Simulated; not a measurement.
# TiO: a Ti vacancy, part 2 of 3

What does a Ti vacancy do to the electrons of TiO (P-62m host)? The defect is relaxed in a supercell and its densities are compared with the perfect crystal's.

DFT PBE, scalar-relativistic, plane waves, PAW. Earlier steps stand in the parts before.

## (4) The neutral defect

File input.yaml:

```yaml
crystal:
  lattice:
    - [7.483632, 4.320677, 0.0]
    - [-7.483632, 4.320677, 0.0]
    - [0.0, 0.0, 8.61994]
  atoms:
    - { symbol: Ti, position: [0.0002644468, 0.3334680869, 0.4920098949] }
    - { symbol: Ti, position: [0.0002240327, 0.3333921779, 0.841016912] }
    - { symbol: Ti, position: [0.3336219454, 0.0001554343, 0.166488062] }
    - { symbol: Ti, position: [0.3336152682, 0.0001767622, 0.4996806864] }
    - { symbol: Ti, position: [0.3335192294, 8.33733e-05, 0.8333185806] }
    - { symbol: Ti, position: [0.6669711638, 0.6668856744, 0.1664922359] }
    - { symbol: Ti, position: [0.6668929082, 0.6667146987, 0.4976105167] }
    - { symbol: Ti, position: [0.666973024, 0.6667801002, 0.8354007114] }
    - { symbol: Ti, position: [0.0074722875, 0.6652076719, 0.1664828056] }
    - { symbol: Ti, position: [0.0002169426, 0.6672146027, 0.499123818] }
    - { symbol: Ti, position: [0.0002629143, 0.6672273666, 0.8338732279] }
    - { symbol: Ti, position: [0.3248337255, 0.3262914154, 0.166481567] }
    - { symbol: Ti, position: [0.334001783, 0.3335540237, 0.4991332027] }
    - { symbol: Ti, position: [0.3339875942, 0.3335724013, 0.833907614] }
    - { symbol: Ti, position: [0.6683452066, 0.0089413469, 0.1664893949] }
    - { symbol: Ti, position: [0.6666134314, -0.0002644405, 0.4991571921] }
    - { symbol: Ti, position: [0.6666349809, -0.000258263, 0.8338384387] }
    - { symbol: Ti, position: [0.0029423856, 0.0049629501, -0.0029170816] }
    - { symbol: Ti, position: [0.0029238238, 0.0049111151, 0.335892427] }
    - { symbol: Ti, position: [0.0004909016, 0.0016949663, 0.6664631205] }
    - { symbol: Ti, position: [0.3287982177, 0.6646923588, -0.0029134055] }
    - { symbol: Ti, position: [0.3287748491, 0.6646637912, 0.3358825945] }
    - { symbol: Ti, position: [0.3320056663, 0.6654978085, 0.6664544522] }
    - { symbol: Ti, position: [0.6689845317, 0.3308370557, -0.0028000205] }
    - { symbol: Ti, position: [0.6690132225, 0.3308220601, 0.3357127358] }
    - { symbol: Ti, position: [0.6681772646, 0.3332004162, 0.6663560058] }
    - { symbol: O, position: [0.0697587773, 0.5402258359, -0.003799412], spin: 0.2 }
    - { symbol: O, position: [0.0697935648, 0.5402568032, 0.3368412935], spin: 0.2 }
    - { symbol: O, position: [0.0697288367, 0.5344779996, 0.6664883014] }
    - { symbol: O, position: [0.4066365219, 0.2026782179, 0.0001118457] }
    - { symbol: O, position: [0.4066362842, 0.2026840609, 0.3328374995] }
    - { symbol: O, position: [0.4055725443, 0.2022481008, 0.6665588021] }
    - { symbol: O, position: [0.7406999871, 0.8712585911, 0.0029780967] }
    - { symbol: O, position: [0.7406950913, 0.8712506801, 0.329982478] }
    - { symbol: O, position: [0.7374264637, 0.867960861, 0.6665287015] }
    - { symbol: O, position: [0.130989256, 0.870677007, 0.0001342657] }
    - { symbol: O, position: [0.1310024608, 0.8706611566, 0.3328764297] }
    - { symbol: O, position: [0.1314424937, 0.8700378155, 0.6664687304] }
    - { symbol: O, position: [0.4625208564, 0.5361706411, 0.0030725983] }
    - { symbol: O, position: [0.4624829076, 0.5361473961, 0.3298810382] }
    - { symbol: O, position: [0.4657111856, 0.5361424054, 0.6665723052] }
    - { symbol: O, position: [0.7934605328, 0.1962583362, -0.0038159142], spin: 0.2 }
    - { symbol: O, position: [0.793532614, 0.1962782633, 0.336747549], spin: 0.2 }
    - { symbol: O, position: [0.7992633735, 0.2020493007, 0.6665070511] }
    - { symbol: O, position: [0.1374302049, 0.2639408767, -0.0037807852], spin: 0.2 }
    - { symbol: O, position: [0.1374733596, 0.263926295, 0.336765771], spin: 0.2 }
    - { symbol: O, position: [0.1317065205, 0.2639769225, 0.6665511231] }
    - { symbol: O, position: [0.4630063556, 0.9270245809, 9.14442e-05] }
    - { symbol: O, position: [0.463039486, 0.9270183347, 0.3328597012] }
    - { symbol: O, position: [0.463699191, 0.9281180392, 0.6665158235] }
    - { symbol: O, position: [0.7976600416, 0.5930913725, 0.0030135738] }
    - { symbol: O, position: [0.7976061291, 0.5930484221, 0.329949936] }
    - { symbol: O, position: [0.7975537059, 0.5962438907, 0.6664765092] }
magnetization:
  spin_polarized: true
basis:
  ecutwfc: 420
  fft_grid_basis: typed
kpoints:
  mp_grid: { grid: [3, 3, 2] }
hamiltonian:
  xc: pbe
  pseudopotentials: { kind: paw }
scf:
  occupations: { method: gaussian, width: 0.05 }
output:
  forces: true
  stress: false
  eigenvalues: true
  bader: true
  write_density: true
  volumetric_format: npy
  populations: true
```

The run is started by

```sh
> dft run input.yaml --threads 8 --pin off --max-ram 16384MiB --backend cpu --events-out ev --progress --plain --runs-dir out
```

Standard output:

```text
Warning: RAYON_NUM_THREADS=8 ignored (pool sized by the plan → 8); use --threads N
Engine: dft, x86_64-unknown-linux-gnu
Pseudopotentials: kind: paw
Pseudopotential: Ti, paw, valence charge 12, recommended cutoff 420 eV (normal), Ti.paw
Pseudopotential: O, paw, valence charge 6, recommended cutoff 420 eV (normal), O.paw
Functional definition: PBE
  parameter kappa = 0.804
  parameter beta = 0.06672455060314922
  exchange = pbe_x(kappa = kappa, mu = beta*pi^2/3)
  correlation = pbe_c(beta = beta)
Crystal: 53 atoms, lattice volume = 557.440 Å³
Basis set: ecut = 420 eV, 10907 PW (Γ), exchange–correlation on 120×120×120 points (8 copies of the dense FFT grid, shifted against one another)
Bands: 291, of which v1, the nominal top of the filled ones, is band 237 counted from 1 (236 counted from 0)
Symmetry: 1 space group operations
Space group: P1 (ITA 1), of the structure as read, at distance tolerance 8.2e-5 Å
Magnetic group: BNS 1.1 (UNI 1), of the structure as read, at distance tolerance 8.2e-5 Å
k-points: 10 of 18 (time reversal used)
Non-local potential: Ti, projectors of the file, l = 0: 3, l = 1: 2, l = 2: 3, l = 3: 1
Non-local potential: O, projectors of the file, l = 0: 2, l = 1: 2, l = 2: 1
PAW form: soft (Blöchl's): semilocal exchange-correlation on the pseudo side does not see the compensation charge
PAW one-centre angular grid: Ti, 590 points (default); XC on 64 Gauss nodes
PAW one-centre angular grid: O, 110 points (default); XC on 64 Gauss nodes
Initial density: superposition of atomic densities (chi_scale 0.1, normalization cell, long waves kept (reshape's long-wave potential 0.23 eV rms))
Starting moments: Σ|m| = 1.2 μB on 6 of 53 sites
Initial wavefunctions: pseudopotential atomic-orbital guess
Functional: x = pbe(κ = 0.804, μ = 0.2195149727645171), c = pbe(β = 0.06672455060314922)
SCF iter   1: F=—  HF=-80391.472960 eV  |F-HF|=—  |Δ(HF+E_count)|=         —  Δρ=6.03e-2 (↑6.03e-2 ↓5.67e-2)  dr2=1.39e2  dr2_m=1.32e-1  M=0.036 μB ∫|m|=0.337 μB  β_m=0.30  ethr=3.10e-3  ⟨swp⟩=6.1  Hψ=22491  notcnv=0  defer=2
Mixer restart at iter 1: flushing history
preconditioner: auto → Kerker (q_TF=auto, 2.656 Å⁻¹)  [metal: Δε(μ)=0.020 eV  Ē_g=8.725 eV  σ=0.050 eV  W_gap=0.22  n_scr=174 (ndim 8)  ℏωp=25.7 eV  f_vac=0.001  D(μ)=14.79/eV (n_scr^D=84)]
spin=Collinear: Kerker preconditioning applied to the charge; magnetization (m = ρ↑ − ρ↓) channel mixes plain (no charge-response kernel on spin).
SCF iter   2: F=—  HF=-80375.877597 eV  |F-HF|=—  |Δ(HF+E_count)|=    1.56e1  Δρ=2.45e-2 (↑2.45e-2 ↓2.25e-2)  dr2=1.86e1  dr2_m=8.16e-2  M=0.008 μB ∫|m|=0.225 μB  β_m=0.32  ethr=3.10e-3  ⟨swp⟩=3.0  Hψ=11371  notcnv=0  defer=870
[... 16 lines left out ...]
SCF iter  19: F=—  HF=-80381.979720 eV  |F-HF|=—  |Δ(HF+E_count)|=   2.58e-7  Δρ=3.62e-6 (↑3.62e-6 ↓3.54e-6)  dr2=5.22e-7  dr2_m=6.44e-11  M=-0.000 μB ∫|m|=0.000 μB  β_m=0.52  ethr=4.42e-10  ⟨swp⟩=2.0  Hψ=7410  notcnv=0  defer=946
SCF iter  20: F=—  HF=-80381.979720 eV  |F-HF|=—  |Δ(HF+E_count)|=   1.10e-7  Δρ=2.15e-6 (↑2.15e-6 ↓2.06e-6)  dr2=2.07e-7  dr2_m=5.56e-11  M=-0.000 μB ∫|m|=0.000 μB  β_m=0.60  ethr=1.10e-10  ⟨swp⟩=2.0  Hψ=7244  notcnv=0  defer=946
SCF iter  21: F=-80381.979720 eV  HF=-80381.979720 eV  |F-HF|=4.04e-8  |Δ(HF+E_count)|=   1.86e-9  Δρ=1.52e-6 (↑1.52e-6 ↓1.47e-6)  dr2=9.34e-8  dr2_m=2.31e-11  M=-0.000 μB ∫|m|=0.000 μB  ethr=2.11e-11  ⟨swp⟩=16.2  Hψ=26634  notcnv=0
SCF 1 converged in 21 iterations: F = -80381.979720 eV  dr2 = 9.34e-8
WARN: the starting moments were not kept: the SCF closed with an absolute magnetisation of 2.0e-5 μB, where they sum to 1.2 μB in size (6 sites). That is at most 0.1 of that sum. Measured as dr2_m measures the in/out step, that magnetisation stands 1.6e-11 eV from none, at or under the dr2_threshold of 1.0e-7 eV: it is no larger than a step whose dr2_m would equal this threshold. The system may hold no moment; this SCF shows only that its start led to no more than that. To try another start: raise the starting moments (crystal.atoms[].spin, magnetization.per_species, magnetization.initial_magnetization, or on a non-collinear deck that types none of these the spinor_matrix: blocks that start its atoms; where the total moment is fixed, keep their sum and leave initial_magnetization as it is; typed ones take the place of any that the run laid by itself, positive ones on a crystal's lanthanoids without a Hubbard term where scf.initial_density.shell_occupations: [] is typed) or, if the notice of its spin-set hold's release reads "site moments contracting" or "site moments show no strong build", lengthen the hold (scf.mixing.spin_hold: { on: { confirm: 4 } }). Each may lead to a state that holds a moment. A second SCF, from the converged charge density, with the starting moments and any scf.initial_density.shell_occupations laid on it anew, would have followed, and was not run: the deck does not ask for one (magnetization.retry_lost_moments is false, the default). To let it run, set magnetization.retry_lost_moments: true and run the deck again, where that key's refused combinations let it; where memory then withholds it, that run's warning says so.
SCF converged after 21 iterations
Magnetization: -0.0000 μB (237.0000 up, 237.0000 down)
Absolute magnetization: 0.0000 μB (∫|ρ↑−ρ↓|, with the PAW one-centre terms)
Spin contamination: 0.0000 ħ² per cell (⟨S²⟩ above its minimum at these occupations)
Per-site moments (μB) at R_I (Å): [(4.7435889041690794e-9, 0.8523406224208145), (4.530287919132362e-9, 0.8521209911425017), (2.32994094316665e-7, 0.866536785477936), (3.4898695852104285e-8, 0.867147821210015), (4.79075155699669e-8, 0.8670512013058237), (3.6905571085648403e-7, 0.8638480271325093), (-5.5967073844252027e-8, 0.8703708904310825), (-3.572222085164564e-8, 0.8704493695665892), (-1.2301819819263305e-6, 0.8445615553794472), (1.3481574401225496e-7, 0.8435114770972812), (1.4361615190445974e-7, 0.8435652719476561), (-1.809597576022106e-6, 0.8447457612825632), (3.372370464964815e-7, 0.843681367108685), (3.3553397542396885e-7, 0.8436144543695872), (3.4475029808557133e-7, 0.8447261636754504), (3.8034548798239294e-8, 0.8438206751314813), (3.878658620623579e-8, 0.8435722907262418), (1.8087322056175737e-7, 0.7996688475402836), (1.9193193887220207e-7, 0.7997873881528188), (2.253438406022426e-8, 0.809664037932755), (-5.820048922684019e-7, 0.799863338672646), (-5.648997591916846e-7, 0.7996873706010903), (1.5337805362195397e-7, 0.8096482272674677), (-3.239475778974513e-7, 0.7999122942550841), (-3.243489337610532e-7, 0.7999356041987173), (8.11673641827098e-8, 0.809526026146714), (-5.273430602765322e-7, 0.799863338672646), (-5.314354817725457e-7, 0.7996873706010903), (-3.282180008827598e-8, 0.8096482272674677), (-7.592960249177953e-8, 0.8100053301454473), (-7.698569965094088e-8, 0.8100946423318827), (-4.127651626854527e-8, 0.8106615869081412), (-9.484062140985301e-9, 0.8098655019939993), (-1.2062570734940796e-8, 0.8098232006014126), (-3.197534617036334e-8, 0.8121174151616843), (-5.52207572703467e-8, 0.8099699339268968), (-5.8254130377653784e-8, 0.80995359259043), (-3.121463883326228e-8, 0.8106736921904437), (7.81983024636289e-9, 0.8098806631161947), (6.712872714251822e-9, 0.8098205151204493), (-2.205909481324219e-8, 0.8121057121869646), (-5.56917126913113e-7, 0.7999122942550841), (-5.588176330792951e-7, 0.7999356041987173), (-2.481404508434661e-8, 0.809526026146714), (-5.356152505979344e-7, 0.7996688475402836), (-5.359237616554158e-7, 0.7997873881528188), (-3.1086416528754095e-8, 0.809664037932755), (-3.527090083162637e-8, 0.8099621720332078), (-3.6668293424948573e-8, 0.8100340943038676), (-4.1041576019702875e-8, 0.8107093678859677), (1.7069280917302746e-8, 0.8098896287949333), (1.5851823906204272e-8, 0.8098014520510458), (-2.3757930955568067e-8, 0.8120508589784282)]
Free energy (F): -80381.979720 eV
Harris-Foulkes:  -80381.979720 eV  (|F-HF|=4.04e-8)
Internal energy: -80381.964144 eV  (E = F + TS)
E sigma→0 (E₀):  -80381.971932 eV
Entropy (-TS):   -0.015576 eV (-0.294 meV/atom)
Fermi energy:    15.041035 eV
--- Per-component energies (eV) ---
  E_band       = -3392.566128
  E_kinetic    = 11892.221475
  E_local      = -27671.010486  (includes V_loc(G=0)·N_el)
  E_nonlocal   = 1483.319408
  E_hartree    = 11030.873988
  E_xc         = -4560.301712
  E_vxc        = -5761.498697  (∫ρ·V_xc dr)
  E_paw        = -31502.704283  (= ΣΔE_a)
  E_vpaw       = -5397.410124  (= ΣTr[D̂ρ^β])
  E_aug_tail   = 0.069102  (compensation charges beyond the density's cutoff)
  E_ewald      = -41054.431637
  E_smearing   = -0.015576  (= −TS)
  E_closure    = 0.000000  (closes the sum)
  Σ components = -80381.979720   (vs F -80381.979720, Δ=0.00e0)
--- Forces (eV/Å), atoms counted from 1 ---
  atom   1  Ti    -0.00337585     0.00012833     0.00432062
  atom   2  Ti    -0.01162734     0.00750590    -0.00847905
  atom   3  Ti    -0.00469649    -0.00571451     0.00056243
  atom   4  Ti    -0.00006235    -0.00199670     0.00114211
  atom   5  Ti    -0.00002098     0.00675286    -0.00203291
  atom   6  Ti     0.00151243    -0.00256779    -0.00138022
  atom   7  Ti    -0.00753990     0.00496220    -0.01295390
  atom   8  Ti    -0.00670380    -0.00062546     0.01200115
  atom   9  Ti     0.01125698     0.00134653     0.00253524
  atom  10  Ti    -0.01037596    -0.01027623     0.00042820
  atom  11  Ti    -0.01117429    -0.01456107    -0.00278116
  atom  12  Ti    -0.00488461    -0.01657780     0.00062272
  atom  13  Ti     0.00276988     0.00974243    -0.00013206
  atom  14  Ti     0.00662620     0.01021909    -0.00118904
  atom  15  Ti     0.00503956     0.01798394    -0.00124691
  atom  16  Ti     0.00609459    -0.01113371    -0.00752021
  atom  17  Ti     0.00294996    -0.01599153     0.00568536
  atom  18  Ti     0.00223303    -0.01322927     0.00762754
  atom  19  Ti    -0.00197550    -0.00642235    -0.00609891
  atom  20  Ti    -0.00476246     0.00527095     0.00336272
  atom  21  Ti     0.00583049     0.00254675     0.00897205
  atom  22  Ti     0.00637293     0.00885560    -0.00756466
  atom  23  Ti    -0.00074225    -0.00498612     0.00443921
  atom  24  Ti    -0.00067077     0.00557093    -0.00325242
  atom  25  Ti    -0.00184989     0.00138345     0.00594056
  atom  26  Ti     0.00478659     0.00323668     0.01293123
  atom  27  O     -0.00078614    -0.00450743    -0.00048955
  atom  28  O     -0.00432519    -0.00885050    -0.00410302
  atom  29  O      0.00527221     0.00552443     0.00084318
  atom  30  O      0.00109848    -0.00232085    -0.00711729
  atom  31  O      0.00347313    -0.00097341     0.00770130
  atom  32  O     -0.00234239    -0.00683274    -0.00638314
  atom  33  O     -0.00925596     0.00399208     0.00622264
  atom  34  O     -0.00915432     0.00166524    -0.00321395
  atom  35  O      0.00112247     0.00116805    -0.00422879
  atom  36  O      0.00508190     0.00679222    -0.00630864
  atom  37  O      0.00420992     0.00762933     0.00451896
  atom  38  O      0.00858605     0.00461504     0.00099130
  atom  39  O      0.00046805    -0.00941269    -0.00214797
  atom  40  O      0.00326791    -0.00762434     0.00454819
  atom  41  O      0.00341543     0.00071231    -0.00581625
  atom  42  O      0.00707959    -0.00370281     0.00378749
  atom  43  O      0.00664838    -0.00635015    -0.00036625
  atom  44  O      0.00115060    -0.00339894    -0.00329076
  atom  45  O     -0.00146002     0.01285015     0.00197045
  atom  46  O     -0.00408122     0.00980327     0.00213948
  atom  47  O      0.00541814    -0.00257753    -0.00523163
  atom  48  O     -0.00245041     0.00250791    -0.00823630
  atom  49  O     -0.00617299     0.00158857     0.01069214
  atom  50  O     -0.00726562     0.00507639    -0.00224097
  atom  51  O      0.00275040     0.00088371     0.00332482
  atom  52  O      0.00340472     0.00646355    -0.00357112
  atom  53  O     -0.00015506     0.00384185     0.00006660
  max |Σ_I F_I| component: 1.42e-5 eV/Å
--- Band table (eV; the first three rows and the last of 20) ---
[... 4 lines left out ...]
--- Löwdin populations: 53 sites ---
  site symbol       q [e]    m [muB]
     0     Ti     11.1330     0.0000
     1     Ti     11.1329     0.0000
     2     Ti     11.2010     0.0000
     3     Ti     11.1942     0.0000
     4     Ti     11.1941     0.0000
     5     Ti     11.1770     0.0000
     6     Ti     11.2017    -0.0000
     7     Ti     11.2015    -0.0000
     8     Ti     11.1142    -0.0000
     9     Ti     11.1885     0.0000
    10     Ti     11.1887     0.0000
    11     Ti     11.1142    -0.0000
    12     Ti     11.1888     0.0000
    13     Ti     11.1886     0.0000
    14     Ti     11.1142     0.0000
    15     Ti     11.1887     0.0000
    16     Ti     11.1886     0.0000
    17     Ti     11.3445     0.0000
    18     Ti     11.3444     0.0000
    19     Ti     11.3537     0.0000
    20     Ti     11.3446    -0.0000
    21     Ti     11.3446    -0.0000
    22     Ti     11.3536     0.0000
    23     Ti     11.3447    -0.0000
    24     Ti     11.3447    -0.0000
    25     Ti     11.3534     0.0000
    26      O      6.6293    -0.0000
    27      O      6.6292    -0.0000
    28      O      6.6535    -0.0000
    29      O      6.6421    -0.0000
    30      O      6.6421    -0.0000
    31      O      6.6458    -0.0000
    32      O      6.6486    -0.0000
    33      O      6.6487    -0.0000
    34      O      6.6485    -0.0000
    35      O      6.6420    -0.0000
    36      O      6.6422    -0.0000
    37      O      6.6456    -0.0000
    38      O      6.6486     0.0000
    39      O      6.6486     0.0000
    40      O      6.6486    -0.0000
    41      O      6.6293    -0.0000
    42      O      6.6295    -0.0000
    43      O      6.6534    -0.0000
    44      O      6.6292    -0.0000
    45      O      6.6294    -0.0000
    46      O      6.6534    -0.0000
    47      O      6.6420    -0.0000
    48      O      6.6421    -0.0000
    49      O      6.6458    -0.0000
    50      O      6.6485     0.0000
    51      O      6.6485     0.0000
    52      O      6.6486    -0.0000
  spilling = 0.005483 (of n_electrons = 474.000000)
--- Bader charges: 53 sites ---
  site symbol  charge [e]  shift [e]    m [muB]
     0     Ti      1.5584     0.0002     0.0000
     1     Ti      1.5584     0.0002     0.0000
     2     Ti      1.4840     0.0001     0.0000
     3     Ti      1.4499     0.0001     0.0000
     4     Ti      1.4502     0.0001     0.0000
     5     Ti      1.4848     0.0002     0.0000
     6     Ti      1.4265     0.0001     0.0000
     7     Ti      1.4270     0.0001     0.0000
     8     Ti      1.5617     0.0003     0.0000
     9     Ti      1.4806     0.0002     0.0000
    10     Ti      1.4801     0.0002     0.0000
    11     Ti      1.5618     0.0003     0.0000
    12     Ti      1.4796     0.0002     0.0000
    13     Ti      1.4804     0.0002     0.0000
    14     Ti      1.5611     0.0003     0.0000
    15     Ti      1.4801     0.0002     0.0000
    16     Ti      1.4804     0.0002     0.0000
    17     Ti      1.1594     0.0021     0.0000
    18     Ti      1.1595     0.0021     0.0000
    19     Ti      1.1824     0.0019     0.0000
    20     Ti      1.1591     0.0021     0.0000
    21     Ti      1.1595     0.0021     0.0000
    22     Ti      1.1826     0.0019     0.0000
    23     Ti      1.1592     0.0021     0.0000
    24     Ti      1.1598     0.0021     0.0000
    25     Ti      1.1823     0.0019     0.0000
    26      O     -1.2748     0.0014     0.0000
    27      O     -1.2748     0.0014     0.0000
    28      O     -1.3383     0.0005     0.0000
    29      O     -1.3436     0.0007     0.0000
    30      O     -1.3435     0.0007     0.0000
    31      O     -1.3448     0.0007     0.0000
    32      O     -1.3529     0.0006     0.0000
    33      O     -1.3529     0.0006     0.0000
    34      O     -1.3440     0.0006     0.0000
    35      O     -1.3435     0.0007     0.0000
    36      O     -1.3435     0.0007     0.0000
    37      O     -1.3448     0.0007     0.0000
    38      O     -1.3530     0.0006     0.0000
    39      O     -1.3529     0.0006     0.0000
    40      O     -1.3440     0.0006     0.0000
    41      O     -1.2749     0.0014     0.0000
    42      O     -1.2748     0.0014     0.0000
    43      O     -1.3383     0.0005     0.0000
    44      O     -1.2748     0.0014     0.0000
    45      O     -1.2747     0.0014     0.0000
    46      O     -1.3383     0.0005     0.0000
    47      O     -1.3435     0.0007     0.0000
    48      O     -1.3435     0.0007     0.0000
    49      O     -1.3448     0.0007     0.0000
    50      O     -1.3529     0.0006     0.0000
    51      O     -1.3529     0.0006     0.0000
    52      O     -1.3440     0.0006     0.0000
  estimated error of the sums over rays = 8.9e-4 e
```

Run time: 1.7 min. Hardware: 8 threads of AMD EPYC 9R45 (Zen 5), shared host; peak memory 7 GiB.

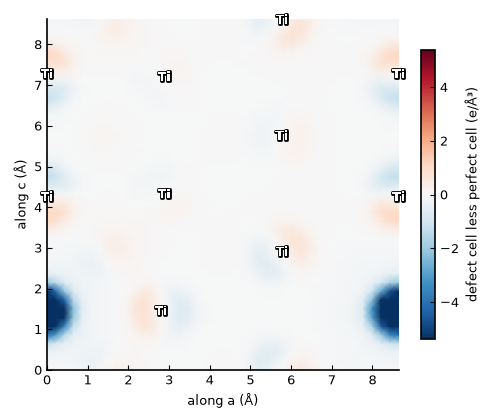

Density of the defect cell less that of the perfect one in a lattice plane of the grid's cell (edges 8.64 and 8.62 Å, at 0.326 of the third edge), which holds Ti; moved atoms show as pairs of gain and loss.

[end of part 2 of 3]
